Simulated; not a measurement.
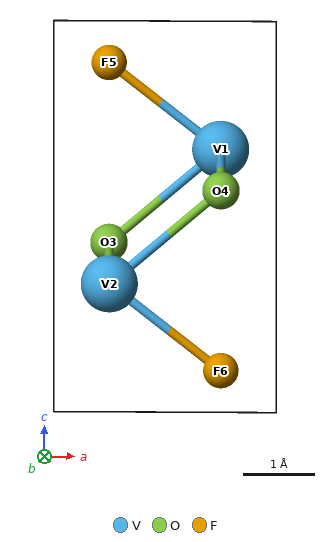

*The structure as given in the input (ball-and-stick view of the cell of the calculation, along the b axis; atoms are numbered from 1 in the order of the input). An atom can appear more than once, as a periodic image.*

Near neighbours in the periodic cell (some may lie outside the picture): V has 2 F at 1.99 to 2.01 Å and 4 O at 1.97 to 2.06 Å; O has 4 V at 1.97 to 2.06 Å; F has 2 V at 1.99 to 2.01 Å.

# Single-point calculation of VOF (charge −0.1)

System: VOF (P2₁/m, 6 atoms in the cell, total charge −0.1).
Method: DFT r2SCAN, scalar-relativistic, plane waves, PAW, spin-polarised.

The structure derives from a Materials Project entry. Figures and captions count atoms from 1; the log counts them from 0 in places.

**Output**
```
Engine: dft, aarch64-unknown-linux-gnu
Pseudopotentials: kind: paw
Pseudopotential: V, paw, valence charge 13, recommended cutoff 500 eV (meta_gga), V.paw
Pseudopotential: O, paw, valence charge 6, recommended cutoff 500 eV (meta_gga), O.paw
Pseudopotential: F, paw, valence charge 7, recommended cutoff 500 eV (meta_gga), F.paw
Functional definition: r2SCAN
  parameter k0 = 0.174
  parameter k1 = 0.065
  parameter a1 = 4.9479
  exchange = r2scan_x(k0 = k0, k1 = k1, a1 = a1)
  correlation = r2scan_c
Crystal: 6 atoms, lattice volume = 65.978 Å³
Basis set: ecut = 500 eV, 1669 PW (Γ), exchange–correlation on 96×120×180 points (64 copies of the dense FFT grid, shifted against one another)
Bands: 34, of which v1, the nominal top of the filled ones, is band 26 counted from 1 (25 counted from 0)
Symmetry: 4 space group operations
Space group: P21/m (ITA 11), of the structure as read, at distance tolerance 4.0e-5 Å
Magnetic group: BNS 11.50 (UNI 57), of the structure as read, at distance tolerance 4.0e-5 Å
k-points: 130 of 384
Non-local potential: V, projectors of the file, l = 0: 3, l = 1: 2, l = 2: 3, l = 3: 1
Non-local potential: O, projectors of the file, l = 0: 2, l = 1: 2, l = 2: 1
Non-local potential: F, projectors of the file, l = 0: 2, l = 1: 2, l = 2: 1
PAW form: soft (Blöchl's): semilocal exchange-correlation on the pseudo side does not see the compensation charge
PAW frozen core: V, regenerated for the run's functional (the file was generated under x = pbe(κ = 0.804, μ = 0.2195149727645171), c = pbe(β = 0.06672455060314922))
PAW frozen core: O, regenerated for the run's functional (the file was generated under x = pbe(κ = 0.804, μ = 0.2195149727645171), c = pbe(β = 0.06672455060314922))
PAW frozen core: F, regenerated for the run's functional (the file was generated under x = pbe(κ = 0.804, μ = 0.2195149727645171), c = pbe(β = 0.06672455060314922))
PAW one-centre angular grid: V, 590 points (default); XC on 160 Gauss nodes
PAW one-centre angular grid: O, 302 points (default); XC on 160 Gauss nodes
PAW one-centre angular grid: F, 302 points (default); XC on 160 Gauss nodes
Initial density: superposition of atomic densities (chi_scale 0.1, normalization cell, long waves kept (reshape's long-wave potential 0.49 eV rms))
Starting moments: Σ|m| = 3.16 μB on 4 of 6 sites
Initial wavefunctions: pseudopotential atomic-orbital guess
Functional: x = r2scan, c = r2scan; τ floored in thin density (d = 2e-4 eV/Å³)
SCF iter   1: F=—  HF=-8603.915626 eV  |F-HF|=—  |Δ(HF+E_count)|=         —  Δρ=1.48e-1 (↑1.48e-1 ↓1.07e-1)  dr2=5.48e1  dr2_τ=4.54e-1  dr2_m=1.15e0  M=4.047 μB ∫|m|=4.254 μB  β_m=1.00  ethr=3.10e-3  ⟨swp⟩=6.2  Hψ=36199  notcnv=0
Mixer restart at iter 1: flushing history
preconditioner: auto → Kerker (q_TF=auto, 2.623 Å⁻¹)  [metal: Δε(μ)=0.004 eV  Ē_g=10.429 eV  σ=0.050 eV  W_gap=0.04  n_scr=20 (ndim 8)  ℏωp=27.5 eV  f_vac=0.011  D(μ)=5.57/eV (n_scr^D=60)]
spin=Collinear: Kerker preconditioning applied to the charge; magnetization (m = ρ↑ − ρ↓) channel mixes plain (no charge-response kernel on spin).
SCF iter   2: F=—  HF=-8598.643591 eV  |F-HF|=—  |Δ(HF+E_count)|=    5.27e0  Δρ=6.27e-2 (↑6.27e-2 ↓5.68e-2)  dr2=2.25e1  dr2_τ=9.01e-2  dr2_m=4.19e-2  M=4.100 μB ∫|m|=4.391 μB  β_m=1.00  ethr=3.10e-3  ⟨swp⟩=3.1  Hψ=20951  notcnv=0  defer=568  κ⁻¹=1.0e0(r=1)
SCF iter   3: F=—  HF=-8594.965996 eV  |F-HF|=—  |Δ(HF+E_count)|=    3.68e0  Δρ=3.60e-2 (↑3.60e-2 ↓3.37e-2)  dr2=6.14e0  dr2_τ=3.83e-2  dr2_m=5.52e-2  M=4.100 μB ∫|m|=4.261 μB  β_m=1.00  ethr=3.10e-3  ⟨swp⟩=3.3  Hψ=20276  notcnv=0  defer=484  κ⁻¹=4.3e-2(r=2)
SCF iter   4: F=—  HF=-8595.584399 eV  |F-HF|=—  |Δ(HF+E_count)|=   6.18e-1  Δρ=2.55e-2 (↑2.55e-2 ↓2.48e-2)  dr2=2.99e0  dr2_τ=2.26e-2  dr2_m=6.45e-3  M=4.100 μB ∫|m|=4.186 μB  β_m=1.00  ethr=3.10e-3  ⟨swp⟩=2.5  Hψ=17916  notcnv=0  defer=523  κ⁻¹=1.6e-2(r=3)
SCF iter   5: F=—  HF=-8596.096945 eV  |F-HF|=—  |Δ(HF+E_count)|=   5.13e-1  Δρ=1.43e-2 (↑1.33e-2 ↓1.43e-2)  dr2=6.66e-1  dr2_τ=8.09e-3  dr2_m=2.04e-2  M=4.100 μB ∫|m|=4.209 μB  β_m=1.00  ethr=3.10e-3  ⟨swp⟩=2.3  Hψ=15507  notcnv=0  defer=534  κ⁻¹=3.9e-3(r=4)
SCF iter   6: F=—  HF=-8596.030603 eV  |F-HF|=—  |Δ(HF+E_count)|=   6.63e-2  Δρ=1.11e-2 (↑1.11e-2 ↓1.10e-2)  dr2=2.74e-1  dr2_τ=5.22e-3  dr2_m=2.67e-4  M=4.100 μB ∫|m|=4.205 μB  β_m=1.00  ethr=1.28e-3  ⟨swp⟩=2.2  Hψ=12155  notcnv=0  defer=545  κ⁻¹=1.9e-3(r=5)
SCF iter   7: F=—  HF=-8596.060531 eV  |F-HF|=—  |Δ(HF+E_count)|=         —  Δρ=6.50e-3 (↑5.65e-3 ↓6.50e-3)  dr2=6.51e-2  dr2_τ=1.46e-3  dr2_m=1.24e-3  M=4.100 μB ∫|m|=4.189 μB  β_m=1.00  ethr=5.26e-4  ⟨swp⟩=2.8  Hψ=15167  notcnv=0  defer=545
Mixer restart at iter 7: flushing history
SCF iter   8: F=—  HF=-8596.097101 eV  |F-HF|=—  |Δ(HF+E_count)|=   3.66e-2  Δρ=4.70e-3 (↑4.50e-3 ↓4.70e-3)  dr2=4.43e-2  dr2_τ=8.07e-4  dr2_m=3.71e-5  M=4.100 μB ∫|m|=4.188 μB  β_m=1.00  ethr=1.25e-4  ⟨swp⟩=2.0  Hψ=11320  notcnv=0  defer=545  κ⁻¹=1.0e0(r=1)
SCF iter   9: F=—  HF=-8596.141328 eV  |F-HF|=—  |Δ(HF+E_count)|=   4.42e-2  Δρ=1.82e-3 (↑1.82e-3 ↓1.62e-3)  dr2=1.64e-2  dr2_τ=9.96e-5  dr2_m=9.22e-5  M=4.100 μB ∫|m|=4.187 μB  β_m=1.00  ethr=8.51e-5  ⟨swp⟩=3.0  Hψ=17006  notcnv=0  defer=545  κ⁻¹=2.6e-2(r=2)
SCF iter  10: F=—  HF=-8596.144850 eV  |F-HF|=—  |Δ(HF+E_count)|=   3.52e-3  Δρ=1.10e-3 (↑1.06e-3 ↓1.10e-3)  dr2=1.13e-2  dr2_τ=2.52e-5  dr2_m=4.65e-6  M=4.100 μB ∫|m|=4.189 μB  β_m=1.00  ethr=3.15e-5  ⟨swp⟩=2.0  Hψ=10396  notcnv=0  defer=545  κ⁻¹=6.7e-3(r=3)
SCF iter  11: F=—  HF=-8596.141848 eV  |F-HF|=—  |Δ(HF+E_count)|=   3.00e-3  Δρ=8.92e-4 (↑8.92e-4 ↓6.72e-4)  dr2=2.24e-3  dr2_τ=3.22e-5  dr2_m=5.34e-5  M=4.100 μB ∫|m|=4.190 μB  β_m=1.00  ethr=2.18e-5  ⟨swp⟩=2.3  Hψ=14286  notcnv=0  defer=545  κ⁻¹=1.5e-3(r=4)
SCF iter  12: F=—  HF=-8596.141877 eV  |F-HF|=—  |Δ(HF+E_count)|=   2.89e-5  Δρ=6.83e-4 (↑6.16e-4 ↓6.83e-4)  dr2=1.05e-3  dr2_τ=2.01e-5  dr2_m=2.93e-6  M=4.100 μB ∫|m|=4.189 μB  β_m=1.00  ethr=4.31e-6  ⟨swp⟩=2.1  Hψ=11550  notcnv=0  defer=545  κ⁻¹=5.2e-4(r=5)
SCF iter  13: F=—  HF=-8596.142612 eV  |F-HF|=—  |Δ(HF+E_count)|=   7.35e-4  Δρ=2.79e-4 (↑2.79e-4 ↓2.52e-4)  dr2=1.40e-4  dr2_τ=3.15e-6  dr2_m=4.06e-6  M=4.100 μB ∫|m|=4.189 μB  β_m=1.00  ethr=2.01e-6  ⟨swp⟩=2.0  Hψ=14015  notcnv=0  defer=545  κ⁻¹=3.1e-4(r=6)
SCF iter  14: F=—  HF=-8596.142601 eV  |F-HF|=—  |Δ(HF+E_count)|=   1.06e-5  Δρ=1.61e-4 (↑1.56e-4 ↓1.61e-4)  dr2=3.60e-5  dr2_τ=1.15e-6  dr2_m=5.09e-7  M=4.100 μB ∫|m|=4.189 μB  β_m=1.00  ethr=2.70e-7  ⟨swp⟩=2.1  Hψ=13526  notcnv=0  defer=545  κ⁻¹=3.0e-4(r=7)
SCF iter  15: F=—  HF=-8596.142637 eV  |F-HF|=—  |Δ(HF+E_count)|=   3.58e-5  Δρ=8.98e-5 (↑8.35e-5 ↓8.98e-5)  dr2=1.04e-5  dr2_τ=3.13e-7  dr2_m=8.22e-8  M=4.100 μB ∫|m|=4.189 μB  β_m=1.00  ethr=6.90e-8  ⟨swp⟩=2.0  Hψ=14069  notcnv=0  defer=545  κ⁻¹=1.0e-4(r=8)
SCF iter  16: F=—  HF=-8596.142649 eV  |F-HF|=—  |Δ(HF+E_count)|=   1.18e-5  Δρ=4.07e-5 (↑4.07e-5 ↓3.95e-5)  dr2=2.36e-6  dr2_τ=5.88e-8  dr2_m=6.99e-8  M=4.100 μB ∫|m|=4.189 μB  β_m=1.00  ethr=2.00e-8  ⟨swp⟩=2.0  Hψ=14274  notcnv=0  defer=545  κ⁻¹=2.4e-5(r=8)
SCF iter  17: F=—  HF=-8596.142650 eV  |F-HF|=—  |Δ(HF+E_count)|=   1.08e-6  Δρ=2.26e-5 (↑2.26e-5 ↓2.15e-5)  dr2=5.52e-7  dr2_τ=1.58e-8  dr2_m=6.43e-9  M=4.100 μB ∫|m|=4.189 μB  β_m=1.00  ethr=4.54e-9  ⟨swp⟩=2.2  Hψ=13633  notcnv=0  defer=545  κ⁻¹=7.8e-6(r=8)
SCF iter  18: F=—  HF=-8596.142651 eV  |F-HF|=—  |Δ(HF+E_count)|=   7.33e-7  Δρ=1.47e-5 (↑1.47e-5 ↓1.19e-5)  dr2=1.94e-7  dr2_τ=4.91e-9  dr2_m=3.68e-9  M=4.100 μB ∫|m|=4.189 μB  β_m=1.00  ethr=1.06e-9  ⟨swp⟩=2.0  Hψ=14287  notcnv=0  defer=545  κ⁻¹=6.5e-6(r=8)
SCF iter  19: F=—  HF=-8596.142651 eV  |F-HF|=—  |Δ(HF+E_count)|=   3.74e-7  Δρ=8.75e-6 (↑8.75e-6 ↓5.74e-6)  dr2=5.61e-8  dr2_τ=9.60e-10  dr2_m=2.28e-9  M=4.100 μB ∫|m|=4.189 μB  β_m=1.00  ethr=3.72e-10  ⟨swp⟩=2.0  Hψ=15614  notcnv=0  defer=545  κ⁻¹=5.3e-6(r=8)
SCF iter  20: F=-8596.142651 eV  HF=-8596.142651 eV  |F-HF|=2.65e-8  |Δ(HF+E_count)|=   5.06e-8  Δρ=9.85e-6 (↑9.85e-6 ↓5.26e-6)  dr2=5.66e-8  dr2_τ=9.05e-10  dr2_m=3.89e-9  M=4.100 μB ∫|m|=4.189 μB  ethr=1.08e-10  ⟨swp⟩=6.3  Hψ=35292  notcnv=0
SCF 1 converged in 20 iterations: F = -8596.142651 eV  dr2 = 5.66e-8
  greatest PAW one-centre occupation: 1.003 electrons in one spin orbital (limit 2), on the V atom at site 1 (counted from 0), in its partial waves of l = 1
```

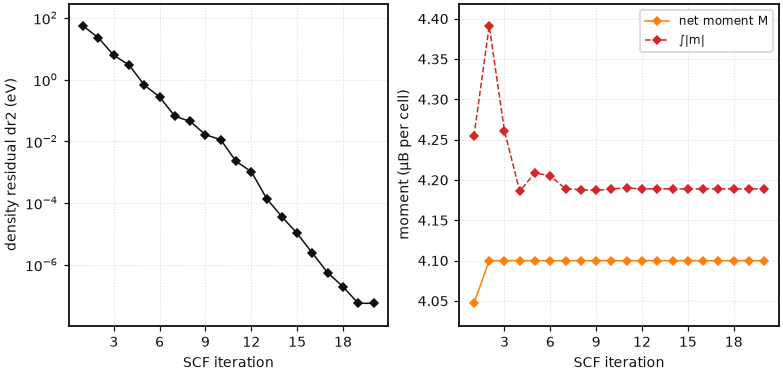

*Convergence of the self-consistent field: density residual dr2 and magnetic moment against the SCF iteration.*

The residual falls almost steadily, with no more than small rises. The net moment stays at 4.1 μB per cell.

```
this state was not tested for a lower state beside it, because the mixer in use, unlike msr1, does not test its closes by its own steps (another_mixer; see scf.mixing.algorithm and scf.lower_state_search)
SCF converged after 20 iterations
Magnetization: 4.1000 μB (28.1000 up, 24.0000 down)
Absolute magnetization: 4.1923 μB (∫|ρ↑−ρ↓|, with the PAW one-centre terms)
Spin contamination: 0.0151 ħ² per cell (⟨S²⟩ above its minimum at these occupations)
Per-site moments (μB) at R_I (Å): [(1.593265377241014, 0.8136601611841098), (1.593265377241014, 0.8136601611841097), (-0.0003871401860280438, 0.8136601611841097), (-0.0003871401860280217, 0.8136601611841098), (0.022177313714379476, 0.8210218174024575), (0.02217731371437959, 0.8210218174024575)]
Free energy (F): -8596.142651 eV
Harris-Foulkes:  -8596.142651 eV  (|F-HF|=2.65e-8)
Internal energy: -8596.140567 eV  (E = F + TS)
E sigma→0 (E₀):  -8596.141609 eV
Entropy (-TS):   -0.002084 eV (-0.347 meV/atom)
Fermi energy:    9.939608 eV
--- Per-component energies (eV) ---
  E_band       = -568.791015
  E_kinetic    = 1439.237102
  E_local      = -4385.355188  (includes V_loc(G=0)·N_el)
  E_nonlocal   = 154.452867
  E_hartree    = 1801.275677
  E_xc         = -558.183231
  E_vxc        = -810.277459  (∫ρ·V_xc dr)
  E_paw        = -2971.865308  (= ΣΔE_a)
  E_vpaw       = -623.957553  (= ΣTr[D̂ρ^β])
  E_aug_tail   = 0.004524  (compensation charges beyond the density's cutoff)
  E_vtau       = 54.552173  (kinetic-family band-sum trace: ∫τ·v_τ [+ j·A + Jᵃ·Aᵃ] dr)
  E_ewald      = -4075.048784
  E_core_change = -0.658227  (= ΣΔE_core)
  E_smearing   = -0.002084  (= −TS)
  E_closure    = 0.000000  (closes the sum)
  E_deformation_potential = -1.697935  (in the stress; not in F)
  Σ components = -8596.142651   (vs F -8596.142651, Δ=0.00e0)
--- Forces (eV/Å), atoms counted from 1 ---
  atom   1  V      0.00496384    -0.00000000    -0.12561651
  atom   2  V     -0.00496384     0.00000000     0.12561651
  atom   3  O      0.01821746     0.00000000     0.01235523
  atom   4  O     -0.01821746    -0.00000000    -0.01235523
  atom   5  F      0.00969726    -0.00000000    -0.02834142
  atom   6  F     -0.00969726     0.00000000     0.02834142
  max |Σ_I F_I| component: 0.00e0 eV/Å
--- Stress (GPa, compression-positive) ---
       -1.642511       0.000000       0.092344
        0.000000      -1.149160      -0.000000
        0.093157      -0.000000      -0.971820
  P = ⅓ Tr σ = -1.2545 GPa (-12.545 kbar)
--- Band table (eV; the first three rows and the last of 260) ---
  k-point 0 ↑: bands = ["-58.4750", "-58.4531", "-31.3922", "-31.3021", "-31.2893", "-31.2244", "-31.1483", "-31.1006", "-16.4556", "-15.9600", "-11.4477", "-10.2017", "1.8666", "2.1734", "2.4396", "2.5258", "3.1168", "3.1616", "4.0916", "4.4492", "4.9983", "5.3767", "6.2833", "6.3018", "8.1911", "8.7127", "8.8494", "8.8700", "10.8100", "11.5088", "11.8625", "12.7234", "12.9088", "13.1714"]
  k-point 1 ↑: bands = ["-58.4749", "-58.4532", "-31.3912", "-31.3020", "-31.2903", "-31.2245", "-31.1482", "-31.1007", "-16.4487", "-15.9650", "-11.4530", "-10.2046", "1.9129", "2.3286", "2.4572", "2.5253", "3.0964", "3.1115", "4.1507", "4.4559", "4.8568", "5.1944", "6.2832", "6.3001", "8.1936", "8.6048", "8.8466", "8.9774", "10.8446", "11.4704", "11.8941", "12.8021", "12.8936", "13.1652"]
  k-point 2 ↑: bands = ["-58.4749", "-58.4532", "-31.3892", "-31.3018", "-31.2925", "-31.2247", "-31.1480", "-31.1008", "-16.4344", "-15.9756", "-11.4637", "-10.2102", "2.0420", "2.5005", "2.5244", "2.6837", "2.9716", "3.1011", "4.2549", "4.4693", "4.5657", "4.7643", "6.2831", "6.2963", "8.1985", "8.5130", "8.8410", "9.0751", "10.9307", "11.3767", "11.9696", "12.8634", "12.8942", "13.1526"]
  k-point 129 ↓: bands = ["-56.1184", "-56.1184", "-29.1942", "-29.1942", "-29.0140", "-29.0140", "-28.5251", "-28.5251", "-16.0144", "-16.0144", "-10.3513", "-10.3513", "2.2381", "2.2381", "2.3324", "2.3324", "3.4853", "3.4853", "4.1644", "4.1644", "4.8913", "4.8913", "5.4131", "5.4131", "11.3098", "11.3098", "12.8216", "12.8216", "13.2473", "13.2473", "13.4139", "13.4139", "14.2599", "14.2599"]
--- Löwdin populations: 6 sites ---
  site symbol       q [e]    m [muB]
     0      V     11.5921     2.0225
     1      V     11.5921     2.0225
     2      O      6.8208    -0.0068
     3      O      6.8208    -0.0068
     4      F      7.5493     0.0208
     5      F      7.5493     0.0208
  spilling = 0.003370 (of n_electrons = 52.100000)
--- Bader charges: 6 sites ---
  site symbol  charge [e]  shift [e]    m [muB]
     0      V      1.9611     0.0002     1.9198
     1      V      1.9611     0.0002     1.9198
     2      O     -1.2513     0.0002     0.0673
     3      O     -1.2513     0.0002     0.0673
     4      F     -0.7598     0.0001     0.0629
     5      F     -0.7598     0.0001     0.0629
  estimated error of the sums over rays = 2.8e-4 e
```

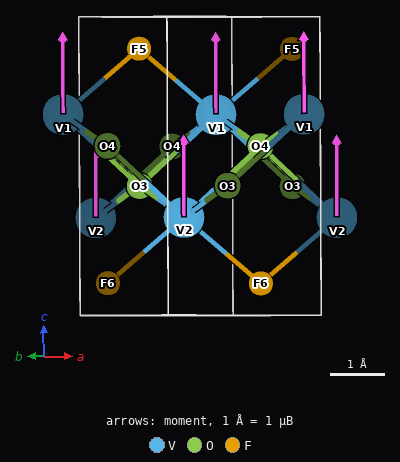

*Magnetic moments of the sites as pink arrows (ball-and-stick view of the cell of the calculation, seen at an oblique angle; neighbours outside the cell are drawn fainter; atoms are numbered from 1 in the order of the input); small moments hardly show. The run is collinear, so the axis drawn is arbitrary.*

Site moments: V1, V2 (1.59 μB). They are counted near the atoms and needn't add up to the moment of the cell.

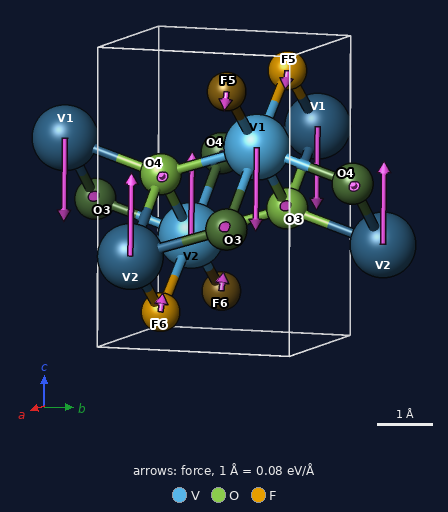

*Forces on the atoms as pink arrows (ball-and-stick view of the cell of the calculation, seen slightly off an axis; neighbours outside the cell are drawn fainter; atoms are numbered from 1 in the order of the input).*

The largest act on V1, V2 (0.13 eV/Å). The geometry is not a stationary point of this energy.

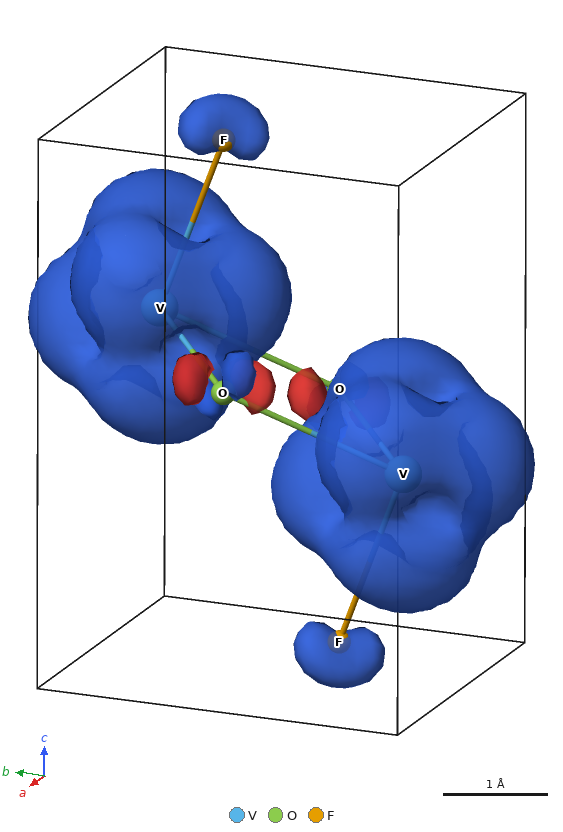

*Isosurfaces of the spin density at +0.04 (blue) and −0.04 e/Å³ (red), seen at an oblique angle. Sticks mark near contacts. The outline is the cell set on symmetry axes.*

The cell of the calculation (6 atoms) carries 4.1 μB net. The fields are those of the smooth PAW valence density.

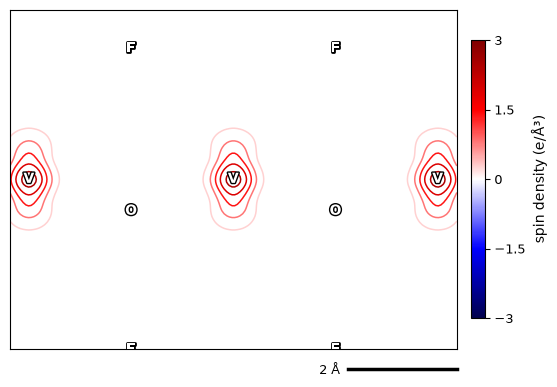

*Spin density (up minus down) on the (100) plane of the conventional cell.*

The cell of the calculation (6 atoms) carries 4.1 μB net.

This output came from the following input.

**Input**
```yaml
crystal:
  lattice:
    - [3.1570230321, 0.0, 0.0]
    - [0.0, 3.7665046789, 0.0]
    - [-0.0272011081, 0.0, 5.5485935467]
  atoms:
    - { symbol: V, position: [0.75021525, 0.75, 0.67261646], spin: 1.56 }
    - { symbol: V, position: [0.24978475, 0.25, 0.32738354], spin: 1.56 }
    - { symbol: O, position: [0.24825824, 0.75, 0.43310333] }
    - { symbol: O, position: [0.75174176, 0.25, 0.56689666] }
    - { symbol: F, position: [0.24916504, 0.75, 0.89328447], spin: 0.02 }
    - { symbol: F, position: [0.75083496, 0.25, 0.10671553], spin: 0.02 }
magnetization:
  spin_polarized: true
total_charge: -0.1
basis:
  ecutwfc: 500
  fft_grid_basis: typed
kpoints:
  mp_grid: { grid: [8, 8, 6] }
hamiltonian:
  xc: r2scan
  pseudopotentials: { kind: paw }
scf:
  occupations: { method: gaussian, width: 0.05 }
output:
  forces: true
  stress: true
  eigenvalues: true
  bader: true
  write_density: true
  volumetric_format: npy
  populations: true
```

Run as:
```bash
dft run input.yaml --threads 2 --pin off --max-ram 4096MiB --backend cpu --events-out ev --progress --plain --runs-dir out
```

**Summary**

```csv
quantity,value
outcome,converged
space group (tolerance 0.01 Å),P2₁/m (11)
electrons treated,52.100
free energy,−8596.1427 eV
Fermi energy,9.940 eV
gap on the k-point mesh,none (metallic)
net moment of the cell,4.10 μB
integrated absolute moment,4.19 μB
pressure,−1.25 GPa
largest force (length of the vector),0.126 eV/Å
hardware,"2 threads of Arm Neoverse N1, 98 GiB of memory available, shared host"
wall time,3.4 min (CPU time 6.5 min)
peak memory,0.87 GiB
```

**Notes**

Warnings of the run: the state was not tested for a lower one. The cell is charged and computed with a neutralising background, so its energy and pressure depend on the cell and aren't those of a real crystal.
